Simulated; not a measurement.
**GdP: which magnetic order is lowest**

Wanted: the moments of GdP and the energy of each order that was tried.

Main program and level: unnamed code; PBE with U = 6 eV on Gd f; plane-wave spin-polarised DFT, collinear, PAW, self-consistent single point; PAW set soft_1.

### 1. The structure

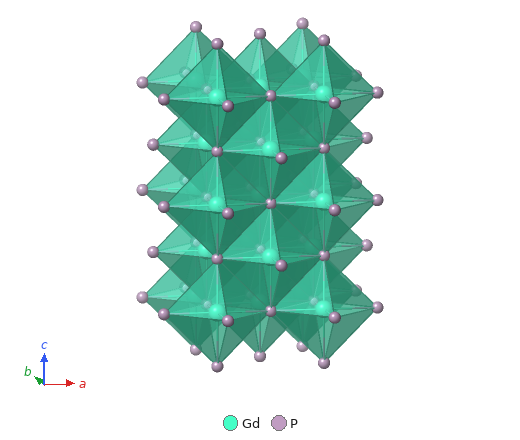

The cell as given, slightly off an axis (gadolinium teal, phosphorus pink). 1×1×2 cells are drawn. This picture shows the conventional cell, with its axes. Some periodic images of atoms are drawn too.

### 2. Run 1 (ferro +)

The first start has every moment pointing the same way.

File input.yaml:

```yaml
crystal:
  lattice:
    - [0.0, 2.8699375197, 2.8699375197]
    - [2.8699375197, 0.0, 2.8699375197]
    - [2.8699375197, 2.8699375197, 0.0]
  atoms:
    - { symbol: Gd, position: [0.0, 0.0, 0.0], spin: 7.0 }
    - { symbol: P, position: [0.5, 0.5, 0.5] }
magnetization:
  spin_polarized: true
kpoints:
  mp_grid: { grid: [10, 10, 10] }
hamiltonian:
  xc: pbe
  hubbard:
    sites: [{ species: Gd, l: f, u_eff: 6.0 }]
    projectors: ortho-atomic
  pseudopotentials: { kind: paw, paw: { folder: soft_1 } }
scf:
  occupations: { method: fermi_dirac, width: 0.05 }
  lower_state_search: "off"
checkpoint:
  write: ground.run
  compress: false
  write_wavefunctions: false
  write_every: 100000
```

The run is started by

```sh
$ dft run input.yaml --threads 4 --pin off --max-ram 8192MiB --backend cpu --events-out ev --progress --plain --runs-dir out
```

Numbers of over 12 decimals in the logs are rounded to 6 here.

Log:

```text
Engine: dft, aarch64-unknown-linux-gnu
Pseudopotentials: kind: paw
Pseudopotential: Gd, paw, valence charge 18, recommended cutoff 420 eV (normal), soft_1/Gd.paw
Pseudopotential: P, paw, valence charge 5, recommended cutoff 420 eV (normal), soft_1/P.paw
Functional definition: PBE
  parameter kappa = 0.804
  parameter beta = 0.066725
  exchange = pbe_x(kappa = kappa, mu = beta*pi^2/3)
  correlation = pbe_c(beta = beta)
Crystal: 2 atoms, lattice volume = 47.277 Å³
Basis set: ecut = 420 eV, 941 PW (Γ)
Bands: 19, of which v1, the nominal top of the filled ones, is band 12 counted from 1 (11 counted from 0)
Symmetry: 48 space group operations
Space group: Fm-3m (ITA 225), of the structure as read, at distance tolerance 3.6e-5 Å
Magnetic group: BNS 225.116 (UNI 1618), of the structure as read, at distance tolerance 3.6e-5 Å
k-points: 47 of 1000
Non-local potential: Gd, projectors of the file, l = 0: 3, l = 1: 2, l = 2: 2, l = 3: 3
Non-local potential: P, projectors of the file, l = 0: 2, l = 1: 2, l = 2: 1
PAW form: soft (Blöchl's): semilocal exchange-correlation on the pseudo side does not see the compensation charge
PAW one-centre angular grid: Gd, 590 points (default); XC on 64 Gauss nodes
PAW one-centre angular grid: P, 110 points (default); XC on 64 Gauss nodes
Initial density: superposition of atomic densities (chi_scale 0.1, normalization cell, long waves kept (reshape's long-wave potential 0.00 eV rms))
Starting moments: Σ|m| = 7 μB on 1 of 2 sites
Initial wavefunctions: pseudopotential atomic-orbital guess
Functional: x = pbe(κ = 0.804, μ = 0.219515), c = pbe(β = 0.066725)
SCF iter   1: F=—  HF=-10088.522907 eV  |F-HF|=—  |Δ(HF+E_count)|=         —  Δρ=2.44e-1 (↑1.90e-1 ↓2.44e-1)  dr2=1.47e0  dr2_m=2.04e1  M=7.043 μB ∫|m|=7.402 μB  β_m=1.00  ethr=3.10e-3  ⟨swp⟩=6.2  Hψ=9754  notcnv=0
preconditioner: auto → Kerker (q_TF=auto, 2.420 Å⁻¹)  [metal: Δε(μ)=0.019 eV  Ē_g=12.993 eV  σ=0.050 eV  W_gap=0.09  n_scr=14 (ndim 8)  ℏωp=24.7 eV  f_vac=0.000  D(μ)=0.30/eV (n_scr^D=0)]
spin=Collinear: Kerker preconditioning applied to the charge; magnetization (m = ρ↑ − ρ↓) channel mixes plain (no charge-response kernel on spin).
SCF iter   2: F=—  HF=-10085.612465 eV  |F-HF|=—  |Δ(HF+E_count)|=    2.91e0  Δρ=3.25e-2 (↑1.28e-2 ↓3.25e-2)  dr2=5.44e-1  dr2_m=1.23e-1  M=7.001 μB ∫|m|=7.305 μB  β_m=1.00  ethr=3.10e-3  ⟨swp⟩=2.8  Hψ=4462  notcnv=0  defer=102
SCF iter   3: F=—  HF=-10088.336786 eV  |F-HF|=—  |Δ(HF+E_count)|=    2.72e0  Δρ=5.75e-3 (↑5.31e-3 ↓5.75e-3)  dr2=4.74e-2  dr2_m=7.39e-4  M=6.996 μB ∫|m|=7.256 μB  β_m=0.30  ethr=2.36e-3  ⟨swp⟩=2.7  Hψ=3668  notcnv=0  defer=102
SCF iter   4: F=—  HF=-10089.954123 eV  |F-HF|=—  |Δ(HF+E_count)|=    1.62e0  Δρ=3.95e-3 (↑3.95e-3 ↓2.71e-3)  dr2=4.73e-3  dr2_m=2.96e-3  M=6.996 μB ∫|m|=7.251 μB  β_m=1.00  ethr=2.06e-4  ⟨swp⟩=3.1  Hψ=4438  notcnv=0  defer=103
SCF iter   5: F=—  HF=-10090.671110 eV  |F-HF|=—  |Δ(HF+E_count)|=   7.17e-1  Δρ=2.25e-3 (↑2.25e-3 ↓1.73e-3)  dr2=2.43e-3  dr2_m=4.43e-4  M=6.997 μB ∫|m|=7.238 μB  β_m=1.00  ethr=2.06e-5  ⟨swp⟩=2.6  Hψ=3819  notcnv=0  defer=103
SCF iter   6: F=—  HF=-10091.027540 eV  |F-HF|=—  |Δ(HF+E_count)|=   3.56e-1  Δρ=9.59e-4 (↑9.07e-4 ↓9.59e-4)  dr2=3.85e-4  dr2_m=1.55e-4  M=6.997 μB ∫|m|=7.232 μB  β_m=0.30  ethr=1.06e-5  ⟨swp⟩=2.5  Hψ=3567  notcnv=0  defer=102
Mixer restart at iter 6: flushing history
spin-set hold released at iteration 6 (site moments contracting): the magnetisation degrees of freedom join the quasi-Newton model from the next iteration; the mixer history was flushed
SCF iter   7: F=—  HF=-10091.199482 eV  |F-HF|=—  |Δ(HF+E_count)|=   1.72e-1  Δρ=1.29e-3 (↑7.88e-4 ↓1.29e-3)  dr2=6.53e-4  dr2_m=2.17e-4  M=6.997 μB ∫|m|=7.231 μB  β_m=0.65  ethr=1.68e-6  ⟨swp⟩=2.2  Hψ=3218  notcnv=0  defer=102
SCF iter   8: F=—  HF=-10091.372808 eV  |F-HF|=—  |Δ(HF+E_count)|=   1.73e-1  Δρ=1.59e-3 (↑1.59e-3 ↓3.66e-4)  dr2=5.55e-4  dr2_m=4.10e-4  M=6.997 μB ∫|m|=7.225 μB  β_m=0.58  ethr=1.68e-6  ⟨swp⟩=3.6  Hψ=4934  notcnv=0  defer=99
SCF iter   9: F=—  HF=-10091.372239 eV  |F-HF|=—  |Δ(HF+E_count)|=   5.69e-4  Δρ=4.20e-4 (↑4.20e-4 ↓3.37e-4)  dr2=2.64e-6  dr2_m=6.17e-5  M=6.997 μB ∫|m|=7.226 μB  β_m=0.74  ethr=1.68e-6  ⟨swp⟩=2.4  Hψ=3326  notcnv=0  defer=98
SCF iter  10: F=—  HF=-10091.372303 eV  |F-HF|=—  |Δ(HF+E_count)|=   6.46e-5  Δρ=1.76e-4 (↑1.76e-4 ↓7.76e-5)  dr2=3.61e-6  dr2_m=6.75e-6  M=6.997 μB ∫|m|=7.227 μB  β_m=0.87  ethr=1.15e-8  ⟨swp⟩=2.1  Hψ=2898  notcnv=0  defer=98
SCF iter  11: F=—  HF=-10091.372307 eV  |F-HF|=—  |Δ(HF+E_count)|=   3.93e-6  Δρ=1.09e-5 (↑1.09e-5 ↓6.94e-6)  dr2=1.08e-7  dr2_m=9.56e-9  M=6.997 μB ∫|m|=7.227 μB  β_m=0.93  ethr=1.15e-8  ⟨swp⟩=2.1  Hψ=2770  notcnv=0  defer=98
SCF iter  12: F=-10091.372307 eV  HF=-10091.372307 eV  |F-HF|=5.76e-9  |Δ(HF+E_count)|=   4.47e-8  Δρ=2.18e-6 (↑1.90e-6 ↓2.18e-6)  dr2=5.35e-9  dr2_m=4.55e-10  M=6.997 μB ∫|m|=7.227 μB  ethr=4.35e-10  ⟨swp⟩=7.9  Hψ=7256  notcnv=0
SCF 1 converged in 12 iterations: F = -10091.372307 eV  dr2 = 5.35e-9
  greatest PAW one-centre occupation: 0.997 electrons in one spin orbital (limit 2), on the Gd atom at site 0 (counted from 0), in its partial waves of l = 0
SCF converged after 12 iterations
Magnetization: 6.9974 μB (14.9987 up, 8.0013 down)
Absolute magnetization: 7.2270 μB (∫|ρ↑−ρ↓|, with the PAW one-centre terms)
Spin contamination: 0.0251 ħ² per cell (⟨S²⟩ above its minimum at these occupations)
Per-site moments (μB) at R_I (Å): [(7.010715, 1.183849), (-0.106514, 1.183849)]
Free energy (F): -10091.372307 eV
Harris-Foulkes:  -10091.372307 eV  (|F-HF|=5.76e-9)
Internal energy: -10091.370690 eV  (E = F + TS)
E sigma→0 (E₀):  -10091.371499 eV
Entropy (-TS):   -0.001617 eV (-0.809 meV/atom)
Fermi energy:    10.908704 eV
--- Per-component energies (eV) ---
  E_band       = -45.940180
  E_kinetic    = 426.197759
  E_local      = -2354.412989  (includes V_loc(G=0)·N_el)
  E_nonlocal   = 479.085989
  E_hartree    = 966.175294
  E_xc         = -290.572193
  E_vxc        = -279.932511  (∫ρ·V_xc dr)
  E_hubbard    = 0.129065  (on-site DFT+U / exact-exchange correction)
  E_vhub       = -20.823944  (the Hubbard potential's part of the band-sum identity)
  E_paw        = -7064.820587  (= ΣΔE_a)
  E_vpaw       = -228.404913  (= ΣTr[D̂ρ^β])
  E_aug_tail   = 0.000000  (compensation charges beyond the density's cutoff)
  E_ewald      = -2253.153029
  E_smearing   = -0.001617  (= −TS)
  E_closure    = -0.000000  (closes the sum)
  Σ components = -10091.372307   (vs F -10091.372307, Δ=0.00e0)
Occupation matrices written to <dir>
```

It took 3 s on 4 threads of Arm Neoverse V1, shared host; peak memory 0.4 GiB; 7.3 s of CPU time.

Site moment by atom:

| atom | site moment (μB) |
| --- | --- |
| Gd1 | 7.01 |
| P2 | -0.11 |

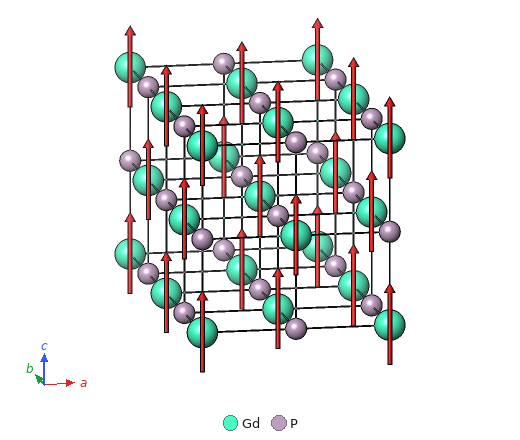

Site moment as arrows, the longest 7.01 μB. Up and down stand for the sign. Arrows give size and sign along the axis of quantisation, drawn up and down the page. 1×2×1 conventional cells are drawn. Some periodic images of atoms are drawn too.

The run ends ferromagnetic, with moments up to 7.01 μB.

### 3. Order 2, typed as antiferro q=(0,0,1/2) +−

Wavevectors q are in fractions of the reciprocal vectors of the first cell as typed.

Now an order with opposed moments, at the same cutoff and smearing.

This order needs a doubled cell of 4 atoms.

input.yaml, the sections that differ from step 2:

```yaml
crystal:
  lattice:
    - [0.0, 2.8699375197, 2.8699375197]
    - [2.8699375197, 0.0, 2.8699375197]
    - [5.7398750394, 5.7398750394, 0.0]
  atoms:
    - { symbol: Gd, position: [0.0, 0.0, 0.0], spin: 7.0 }
    - { symbol: Gd, position: [0.0, 0.0, 0.5], spin: -7.0 }
    - { symbol: P, position: [0.5, 0.5, 0.25] }
    - { symbol: P, position: [0.5, 0.5, 0.75] }
kpoints:
  mp_grid: { grid: [10, 10, 5] }
# magnetization, hamiltonian, scf, checkpoint: as in step 2
```

Log:

```text
[...]
Crystal: 4 atoms, lattice volume = 94.553 Å³
Basis set: ecut = 420 eV, 1853 PW (Γ)
Bands: 36, of which v1, the nominal top of the filled ones, is band 23 counted from 1 (22 counted from 0)
Symmetry: 12 space group operations
[...]
k-points: 58 of 500
[...]
Starting moments: Σ|m| = 14 μB on 2 of 4 sites
Starting magnetic order: antiferromagnet; a translation exchanges its spin sublattices: spin-degenerate at every k-point
[...]
SCF iter   1: F=—  HF=-20177.304087 eV  |F-HF|=—  |Δ(HF+E_count)|=         —  Δρ=2.19e-1 (↑2.19e-1 ↓2.19e-1)  dr2=2.81e0  dr2_m=4.09e1  M=0.000 μB ∫|m|=14.838 μB  β_m=1.00  ethr=3.10e-3  ⟨swp⟩=6.1  Hψ=10004  notcnv=0  defer=28
[...]
spin=Collinear: Resta preconditioning applied to the charge; magnetization (m = ρ↑ − ρ↓) channel mixes plain (no charge-response kernel on spin).
SCF iter   2: F=—  HF=-20171.053240 eV  |F-HF|=—  |Δ(HF+E_count)|=    6.25e0  Δρ=2.39e-2 (↑2.39e-2 ↓2.39e-2)  dr2=8.69e-1  dr2_m=2.41e-1  M=0.000 μB ∫|m|=14.599 μB  β_m=1.00  ethr=3.10e-3  ⟨swp⟩=3.3  Hψ=4906  notcnv=0  defer=249
[...]
SCF iter  17: F=-20182.753638 eV  HF=-20182.753638 eV  |F-HF|=3.88e-9  |Δ(HF+E_count)|=   7.37e-8  Δρ=1.15e-6 (↑1.15e-6 ↓1.15e-6)  dr2=1.07e-9  dr2_m=8.02e-10  M=0.000 μB ∫|m|=14.419 μB  ethr=8.85e-11  ⟨swp⟩=3.1  Hψ=4523  notcnv=0
SCF 1 converged in 17 iterations: F = -20182.753638 eV  dr2 = 1.07e-9
[...]
SCF converged after 17 iterations
Magnetization: 0.0000 μB (23.0000 up, 23.0000 down)
Absolute magnetization: 14.4198 μB (∫|ρ↑−ρ↓|, with the PAW one-centre terms)
[...]
Per-site moments (μB) at R_I (Å): [(7.030823, 1.183849), (-7.030823, 1.183849), (1.3646812430552746e-17, 1.183849), (-3.601340394128558e-17, 1.183849)]
Free energy (F): -20182.753638 eV
[...]
Internal energy: -20182.749979 eV  (E = F + TS)
E sigma→0 (E₀):  -20182.751809 eV
Entropy (-TS):   -0.003660 eV (-0.915 meV/atom)
Fermi energy:    10.927686 eV
[...]
Occupation matrices written to <dir>
```

Run time: 6.8 s. Hardware: 4 threads; peak memory 0.68 GiB.

Site moment by atom:

| atom | site moment (μB) |
| --- | --- |
| Gd1 | 7.03 |
| Gd2 | -7.03 |
| P3 | 0.00 |
| P4 | 0.00 |

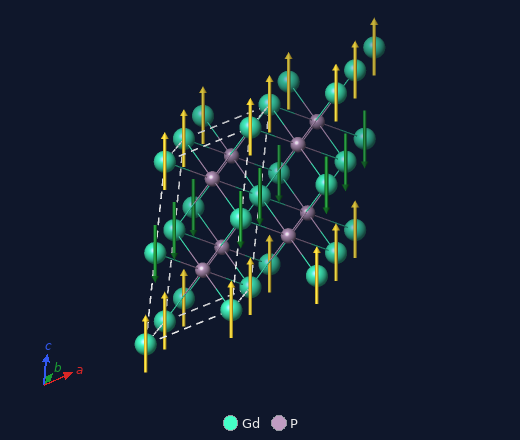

Site moment as arrows, the longest 7.03 μB. Up and down stand for the sign. Arrows give size and sign along the axis of quantisation, drawn up and down the page. The two directions have two colours. Bonds to atoms that aren't drawn are left out. 2×2×1 cells are drawn. Some periodic images of atoms are drawn too.

The run ends antiferromagnetic, with moments up to 7.03 μB, 2.26 meV an atom below the first run in free energy.

### 4. Order 3, typed as antiferro q=(0,1/2,1/2) +−

A self-consistent run from these starting moments shows which magnetic state they lead to.

The cell is doubled to 4 atoms to hold this order.

This run holds the same structure in another cell (b 4.059 → 8.117 Å, c 8.117 → 7.030 Å, α 60.0 → 30.0°, β 60.0 → 54.7°).

input.yaml, the sections that differ from step 3:

```yaml
crystal:
  lattice:
    - [0.0, 2.8699375197, 2.8699375197]
    - [5.7398750394, 0.0, 5.7398750394]
    - [5.7398750394, 2.8699375197, 2.8699375197]
  atoms:
    - { symbol: Gd, position: [0.0, 0.0, 0.0], spin: 7.0 }
    - { symbol: Gd, position: [0.0, 0.5, 0.0], spin: -7.0 }
    - { symbol: P, position: [0.5, 0.0, 0.5] }
    - { symbol: P, position: [0.5, 0.5, 0.5] }
kpoints:
  mp_grid: { grid: [10, 5, 10] }
# magnetization, hamiltonian, scf, checkpoint: as in step 3
```

Log:

```text
[...]
Absolute magnetization: 14.3645 μB (∫|ρ↑−ρ↓|, with the PAW one-centre terms)
[...]
Per-site moments (μB) at R_I (Å): [(7.019301, 1.183849), (-7.019301, 1.183849), (0.040012, 1.183849), (-0.040012, 1.183849)]
Free energy (F): -20182.745963 eV
[...]
Internal energy: -20182.742416 eV  (E = F + TS)
E sigma→0 (E₀):  -20182.744189 eV
Entropy (-TS):   -0.003546 eV (-0.887 meV/atom)
Fermi energy:    10.916997 eV
[...]
Occupation matrices written to <dir>
[key lines of the parts left out:]
SCF converged after 12 iterations
Magnetization: 0.0000 μB (23.0000 up, 23.0000 down)
```

Wall time 5.4 s (4 threads); peak memory 0.69 GiB.

Site moment by atom:

| atom | site moment (μB) |
| --- | --- |
| Gd1 | 7.02 |
| Gd2 | -7.02 |
| P3 | 0.04 |
| P4 | -0.04 |

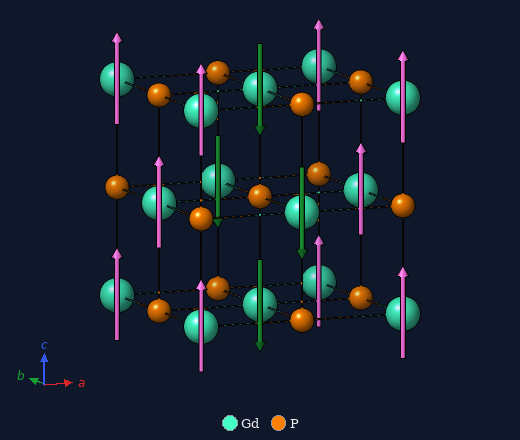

Site moment as arrows, the longest 7.02 μB. Up and down stand for the sign. Arrows give size and sign along the axis of quantisation, drawn up and down the page. The two directions have two colours. Some periodic images of atoms are drawn too.

The run ends antiferromagnetic, with moments up to 7.02 μB, 0.337 meV an atom below the first run in free energy.

### 5. Ranking

Lowest of the starts tried; no proof of the ground state. Ranking, by row:

| typed order | final state | order kept | energy over the lowest (meV an atom) | energy (meV a magnetic atom) | largest moment (μB) | net moment (μB a cell) | atoms |
| --- | --- | --- | --- | --- | --- | --- | --- |
| antiferro q=(0,0,1/2) +- | antiferromagnetic | yes | 0 | 0 | 7.031 | 0 | 4 |
| antiferro q=(0,1/2,1/2) +- | antiferromagnetic | yes | 1.919 | 3.838 | 7.019 | 0 | 4 |
| ferro + | ferromagnetic | yes | 2.256 | 4.512 | 7.011 | 6.997 | 2 |

### 6. Against a Heisenberg model

Couplings from a run on the lowest state (constrained moments), the nearest shells, then any above a tenth of the largest J:

| pair | distance (Å) | mean J (meV) | range within the shell (meV) |
| --- | --- | --- | --- |
| Gd–Gd | 4.06 | 0.0683 | 0.034 |
| Gd–Gd | 5.74 | -0.386 | 0 |
| Gd–Gd | 7.03 | -0.0120 | 0 |
| Gd–Gd | 8.12 | 0.0242 | 0 |
| Gd–Gd | 9.08 | -0.00698 | 0 |
| Gd–Gd | 9.94 | 0.00287 | 0 |

With E = −Σ J e·e over ordered pairs, summed pair by pair out to 10.74 Å, the orders cost (meV a magnetic atom):

| typed order | self-consistent | from the couplings |
| --- | --- | --- |
| antiferro q=(0,0,1/2) +- | 0.0 | 0.0 |
| antiferro q=(0,1/2,1/2) +- | 3.8 | 4.9 |
| ferro + | 4.5 | 4.5 |

### 7. What came out

| Item | Value |
| --- | --- |
| lowest state found | antiferromagnetic (typed antiferro q=(0,0,1/2) +−) |
| largest site moment in that state | 7.03 μB |
| net moment a cell in that state | 0 μB |
| next state | antiferromagnetic, 3.84 meV a magnetic atom higher |

In words: Of the runs that finished, the antiferromagnetic state from the start «antiferro q=(0,0,1/2) +−» lies lowest, with moments up to 7.03 μB, 3.8 meV a magnetic atom below the next, another antiferromagnetic state. The moments on Gd change by no more than 1 % between the orders, so they keep their size. The couplings rank the orders otherwise than the self-consistent runs; why was not tested.

To bear in mind: Only free energies at a smearing of 0.05 eV are compared; with states at the Fermi level the differences shift at zero width. Only 3 distinct collinear end states were compared; further patterns, canted and longer-period orders are not in the ranking. The cell is a computed entry of a database, at its computed volume; whether it is the phase that this substance takes at low temperature was not checked, so the results belong to this structure alone. The program's own search for lower states was off in the run that this rests on. The 4f shell is half filled, so it carries no orbital moment to first order.

[Logs and program files are shortened in this print: banners, set-up blocks, solver, clock and traceback lines can be left out without a mark of their own.]

[Logs are printed without paths, hosts, clocks, repeated set-up lines and the standing remarks that a program may print on its own settings, such as how far it seeks lower states.]

[Hosts, paths, dates, database ids (printed as entryN), source tags and the programs' standing remarks are cut or masked in the printed files.]

[Where a cell is said to come from a database of computed structures, the database is the Materials Project.]
